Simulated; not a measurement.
**Si₄₇P (charge +1): field-gradient calculation (part 1 of 2)**

- system: Si₄₇P (defect cell, 48 atoms in the cell, total charge +1)
- method: DFT, PBE, plane waves, PAW, no spin polarisation

The structure derives from an entry of the Crystallography Open Database. Some settings of this run were made unusual or wrong on purpose.

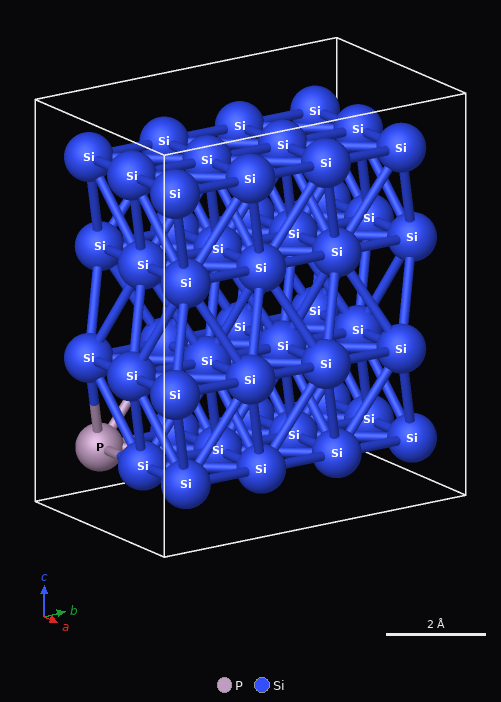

**Figure 1.** The structure (ball-and-stick view of the cell of the calculation, seen slightly off an axis). Near neighbours in the crystal (not all of them lie inside the picture): P has 12 Si at 2.44 to 2.51 Å; Si has 12 Si at 2.44 to 2.51 Å; Si has 1 P at 2.44 to 2.51 Å and 11 Si at 2.44 to 2.51 Å.

### The input
```yaml
crystal:
  lattice:
    - [7.332, 0.0, 0.0]
    - [-4.888, 8.4662643472, 0.0]
    - [0.0, 0.0, 8.304]
  atoms:
    - { symbol: P, position: [0.1111111111, 0.1666666667, 0.125] }
    - { symbol: Si, position: [0.1111111111, 0.1666666667, 0.625] }
    - { symbol: Si, position: [0.1111111111, 0.4166666667, 0.125] }
    - { symbol: Si, position: [0.1111111111, 0.4166666667, 0.625] }
    - { symbol: Si, position: [0.1111111111, 0.6666666667, 0.125] }
    - { symbol: Si, position: [0.1111111111, 0.6666666667, 0.625] }
    - { symbol: Si, position: [0.1111111111, 0.9166666667, 0.125] }
    - { symbol: Si, position: [0.1111111111, 0.9166666667, 0.625] }
    - { symbol: Si, position: [0.4444444444, 0.1666666667, 0.125] }
    - { symbol: Si, position: [0.4444444444, 0.1666666667, 0.625] }
    - { symbol: Si, position: [0.4444444444, 0.4166666667, 0.125] }
    - { symbol: Si, position: [0.4444444444, 0.4166666667, 0.625] }
    - { symbol: Si, position: [0.4444444444, 0.6666666667, 0.125] }
    - { symbol: Si, position: [0.4444444444, 0.6666666667, 0.625] }
    - { symbol: Si, position: [0.4444444444, 0.9166666667, 0.125] }
    - { symbol: Si, position: [0.4444444444, 0.9166666667, 0.625] }
    - { symbol: Si, position: [0.7777777778, 0.1666666667, 0.125] }
    - { symbol: Si, position: [0.7777777778, 0.1666666667, 0.625] }
    - { symbol: Si, position: [0.7777777778, 0.4166666667, 0.125] }
    - { symbol: Si, position: [0.7777777778, 0.4166666667, 0.625] }
    - { symbol: Si, position: [0.7777777778, 0.6666666667, 0.125] }
    - { symbol: Si, position: [0.7777777778, 0.6666666667, 0.625] }
    - { symbol: Si, position: [0.7777777778, 0.9166666667, 0.125] }
    - { symbol: Si, position: [0.7777777778, 0.9166666667, 0.625] }
    - { symbol: Si, position: [0.2222222222, 0.0833333333, 0.375] }
    - { symbol: Si, position: [0.2222222222, 0.0833333333, 0.875] }
    - { symbol: Si, position: [0.2222222222, 0.3333333333, 0.375] }
    - { symbol: Si, position: [0.2222222222, 0.3333333333, 0.875] }
    - { symbol: Si, position: [0.2222222222, 0.5833333333, 0.375] }
    - { symbol: Si, position: [0.2222222222, 0.5833333333, 0.875] }
    - { symbol: Si, position: [0.2222222222, 0.8333333333, 0.375] }
    - { symbol: Si, position: [0.2222222222, 0.8333333333, 0.875] }
    - { symbol: Si, position: [0.5555555556, 0.0833333333, 0.375] }
    - { symbol: Si, position: [0.5555555556, 0.0833333333, 0.875] }
    - { symbol: Si, position: [0.5555555556, 0.3333333333, 0.375] }
    - { symbol: Si, position: [0.5555555556, 0.3333333333, 0.875] }
    - { symbol: Si, position: [0.5555555556, 0.5833333333, 0.375] }
    - { symbol: Si, position: [0.5555555556, 0.5833333333, 0.875] }
    - { symbol: Si, position: [0.5555555556, 0.8333333333, 0.375] }
    - { symbol: Si, position: [0.5555555556, 0.8333333333, 0.875] }
    - { symbol: Si, position: [0.8888888889, 0.0833333333, 0.375] }
    - { symbol: Si, position: [0.8888888889, 0.0833333333, 0.875] }
    - { symbol: Si, position: [0.8888888889, 0.3333333333, 0.375] }
    - { symbol: Si, position: [0.8888888889, 0.3333333333, 0.875] }
    - { symbol: Si, position: [0.8888888889, 0.5833333333, 0.375] }
    - { symbol: Si, position: [0.8888888889, 0.5833333333, 0.875] }
    - { symbol: Si, position: [0.8888888889, 0.8333333333, 0.375] }
    - { symbol: Si, position: [0.8888888889, 0.8333333333, 0.875] }
total_charge: 1
kpoints:
  mp_grid: { grid: [3, 3, 3] }
scf:
  occupations: { method: fermi_dirac, width: 0.01 }
  max_iter: 60
hamiltonian:
  xc: pbe
  pseudopotentials: { kind: paw }
output:
  forces: true
  stress: true
  populations: true
  efg: { contact_densities: true }
```

Run on 1 thread of Arm Neoverse V2, 24 GiB of memory available, shared host.

Launched with:
```bash
dft run input.yaml --threads 1 --pin off --max-ram 3072MiB --backend cpu --events-out ev --progress --plain --runs-dir out
```

### The program's output
```
Engine: dft, aarch64-unknown-linux-gnu
Pseudopotentials: kind: paw
Pseudopotential: P, paw, valence charge 5, recommended cutoff 420 eV (normal), P.paw
Pseudopotential: Si, paw, valence charge 4, recommended cutoff 420 eV (normal), Si.paw
Functional definition: PBE
  parameter kappa = 0.804
  parameter beta = 0.06672455060314922
  exchange = pbe_x(kappa = kappa, mu = beta*pi^2/3)
  correlation = pbe_c(beta = beta)
Crystal: 48 atoms, lattice volume = 515.468 Å³
Basis set: ecut = 420 eV, 10095 PW (Γ), exchange–correlation on 100×144×120 points (8 copies of the dense FFT grid, shifted against one another)
Bands: 144, of which v1, the nominal top of the filled ones, is band 96 counted from 1 (95 counted from 0)
Symmetry: 2 space group operations
Space group: Pm (ITA 6), of the structure as read, at distance tolerance 8.0e-5 Å
k-points: 10 of 27 (time reversal used)
Non-local potential: P, projectors of the file, l = 0: 2, l = 1: 2, l = 2: 2
Non-local potential: Si, projectors of the file, l = 0: 2, l = 1: 2, l = 2: 2
PAW form: soft (Blöchl's): semilocal exchange-correlation on the pseudo side does not see the compensation charge
PAW one-centre angular grid: P, 110 points (default); XC on 64 Gauss nodes
PAW one-centre angular grid: Si, 110 points (default); XC on 64 Gauss nodes
Initial density: superposition of atomic densities (neutral atoms scaled as one to the charged cell's electrons: chi_scale 0, normalization atom), corrected by the library's trained network
Initial wavefunctions: pseudopotential atomic-orbital guess
Functional: x = pbe(κ = 0.804, μ = 0.2195149727645171), c = pbe(β = 0.06672455060314922)
SCF iter   1: F=—  HF=-30610.053713 eV  |F-HF|=—  |Δ(HF+E_count)|=         —  Δρ=6.68e-3  dr2=1.48e-1  ethr=1.77e-3  ⟨swp⟩=6.0  Hψ=6743  notcnv=0  defer=151
preconditioner: auto → Kerker (q_TF=auto, 2.314 Å⁻¹)  [metal: Δε(μ)=0.019 eV  Ē_g=9.723 eV  σ=0.010 eV  W_gap=0.43  n_scr=108 (ndim 8)  ℏωp=22.7 eV  f_vac=0.000  D(μ)=16.20/eV (n_scr^D=116)]
SCF iter   2: F=—  HF=-30610.037969 eV  |F-HF|=—  |Δ(HF+E_count)|=   1.57e-2  Δρ=4.05e-3  dr2=5.48e-2  ethr=7.72e-5  ⟨swp⟩=1.7  Hψ=1693  notcnv=0  defer=302
SCF iter   3: F=—  HF=-30610.029745 eV  |F-HF|=—  |Δ(HF+E_count)|=   8.22e-3  Δρ=1.51e-4  dr2=1.06e-4  ethr=2.85e-5  ⟨swp⟩=3.0  Hψ=2079  notcnv=0  defer=397
SCF iter   4: F=—  HF=-30610.029544 eV  |F-HF|=—  |Δ(HF+E_count)|=   2.02e-4  Δρ=1.89e-5  dr2=1.37e-6  ethr=5.51e-8  ⟨swp⟩=2.9  Hψ=2146  notcnv=0  defer=397
SCF iter   5: F=—  HF=-30610.029719 eV  |F-HF|=—  |Δ(HF+E_count)|=   1.75e-4  Δρ=3.58e-6  dr2=4.46e-8  ethr=5.21e-11  ⟨swp⟩=14.2  Hψ=9292  notcnv=0
SCF iter   6: F=-30610.029719 eV  HF=-30610.029719 eV  |F-HF|=3.38e-10  |Δ(HF+E_count)|=   3.59e-9  Δρ=2.68e-7  dr2=5.03e-10  ethr=2.32e-11  ⟨swp⟩=1.0  Hψ=3706  notcnv=0
SCF 1 converged in 6 iterations: F = -30610.029719 eV  dr2 = 5.03e-10
  greatest PAW one-centre occupation: 0.807 electrons in one spin orbital (limit 2), on the P atom at site 0 (counted from 0), in its partial waves of l = 0
```

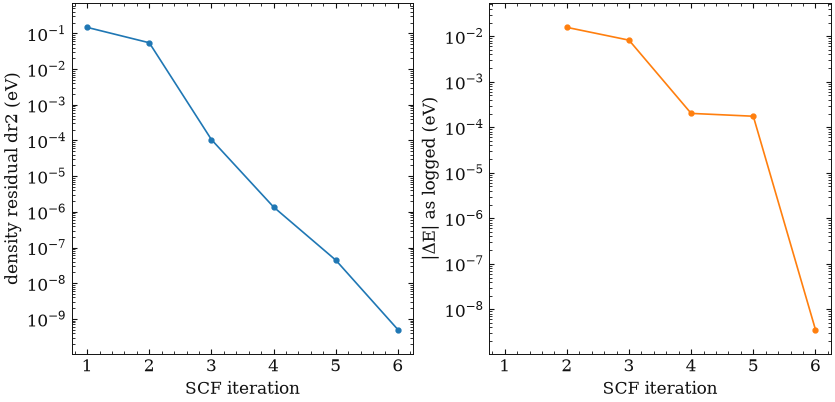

**Figure 2.** Convergence of the self-consistent field: density residual dr2 and size of the energy change against the SCF iteration. The residual falls at every step.

```
SCF converged after 6 iterations
Free energy (F): -30610.029719 eV
Harris-Foulkes:  -30610.029719 eV  (|F-HF|=3.38e-10)
Internal energy: -30610.024076 eV  (E = F + TS)
E sigma→0 (E₀):  -30610.026898 eV
Entropy (-TS):   -0.005643 eV (-0.118 meV/atom)
Fermi energy:    15.295265 eV
--- Per-component energies (eV) ---
  E_band       = 1611.731357
  E_kinetic    = 2343.586700
  E_local      = 576.756730  (includes V_loc(G=0)·N_el)
  E_nonlocal   = 1252.087151
  E_hartree    = 16.790071
  E_xc         = -2818.830358
  E_vxc        = -2475.299651  (∫ρ·V_xc dr)
  E_paw        = -24665.468942  (= ΣΔE_a)
  E_vpaw       = -118.980057  (= ΣTr[D̂ρ^β])
  E_aug_tail   = 0.000310  (compensation charges beyond the density's cutoff)
  E_ewald      = -7314.945739
  E_smearing   = -0.005643  (= −TS)
  E_closure    = 0.000000  (closes the sum)
  E_deformation_potential = 23.417091  (in the stress; not in F)
  Σ components = -30610.029719   (vs F -30610.029719, Δ=0.00e0)
--- Forces (eV/Å), atoms counted from 1 ---
  atom   1  P      0.03239243    -0.00350491     0.00000000
  atom   2  Si     0.02647497    -0.00200276     0.00000000
  atom   3  Si     0.05241178     0.02600595     0.00000000
  atom   4  Si     0.00981716     0.04436878     0.00000000
  atom   5  Si     0.01002221     0.01135457     0.00000000
  atom   6  Si     0.01560724     0.00360262     0.00000000
  atom   7  Si     0.03543320     0.01256148     0.00000000
  atom   8  Si     0.01515876     0.01453814     0.00000000
  atom   9  Si    -0.00994109    -0.00521261     0.00000000
  atom  10  Si     0.02003646    -0.01863876     0.00000000
  atom  11  Si    -0.01952874     0.00451948     0.00000000
  atom  12  Si    -0.03272827    -0.00966150     0.00000000
  atom  13  Si    -0.01867799     0.11573969     0.00000000
  atom  14  Si    -0.01304516     0.00479202     0.00000000
  atom  15  Si     0.02807631    -0.15061787     0.00000000
  atom  16  Si    -0.03906126    -0.00062575     0.00000000
  atom  17  Si     0.03374804    -0.06696769     0.00000000
  atom  18  Si    -0.03718171    -0.02671825     0.00000000
  atom  19  Si    -0.00510538     0.12109111     0.00000000
  atom  20  Si     0.05091629     0.04733935     0.00000000
  atom  21  Si     0.03054349    -0.10179068     0.00000000
  atom  22  Si     0.01845249     0.01525382     0.00000000
  atom  23  Si    -0.05377310     0.06439396     0.00000000
  atom  24  Si     0.02462749     0.00334523     0.00000000
  atom  25  Si     0.04919113    -0.04541842    -0.00308629
  atom  26  Si     0.04919113    -0.04541842     0.00308629
  atom  27  Si    -0.02827008     0.07063235    -0.01660019
  atom  28  Si    -0.02827008     0.07063235     0.01660019
  atom  29  Si    -0.02528972     0.03836654     0.00630175
  atom  30  Si    -0.02528972     0.03836654    -0.00630175
  atom  31  Si    -0.00915960    -0.08037875     0.00341099
  atom  32  Si    -0.00915960    -0.08037875    -0.00341099
  atom  33  Si    -0.02253105    -0.01381263     0.05359615
  atom  34  Si    -0.02253105    -0.01381263    -0.05359615
  atom  35  Si    -0.08196075    -0.04315843    -0.04831813
  atom  36  Si    -0.08196075    -0.04315843     0.04831813
  atom  37  Si    -0.02729439     0.03453233    -0.00303311
  atom  38  Si    -0.02729439     0.03453233     0.00303311
  atom  39  Si    -0.03177258    -0.05992499    -0.01393206
  atom  40  Si    -0.03177258    -0.05992499     0.01393206
  atom  41  Si    -0.05843598    -0.00881321    -0.03346091
  atom  42  Si    -0.05843598    -0.00881321     0.03346091
  atom  43  Si     0.08777433    -0.00225397    -0.03108437
  atom  44  Si     0.08777433    -0.00225397     0.03108437
  atom  45  Si     0.03765205     0.01395691    -0.02785683
  atom  46  Si     0.03765205     0.01395691     0.02785683
  atom  47  Si     0.02275907     0.04468965    -0.05551773
  atom  48  Si     0.02275907     0.04468965     0.05551773
  max |Σ_I F_I| component: 4.68e-7 eV/Å
--- Stress (GPa, compression-positive) ---
       51.169038       0.050835       0.000000
        0.050835      53.772865       0.000000
        0.000000       0.000000      48.358413
  P = ⅓ Tr σ = 51.1001 GPa (511.001 kbar)
```

Cost: the run behind this (48 atoms in its input) needed 1.8 min of wall time on one thread of Arm Neoverse V2. The machine was shared, and the program was a development build.
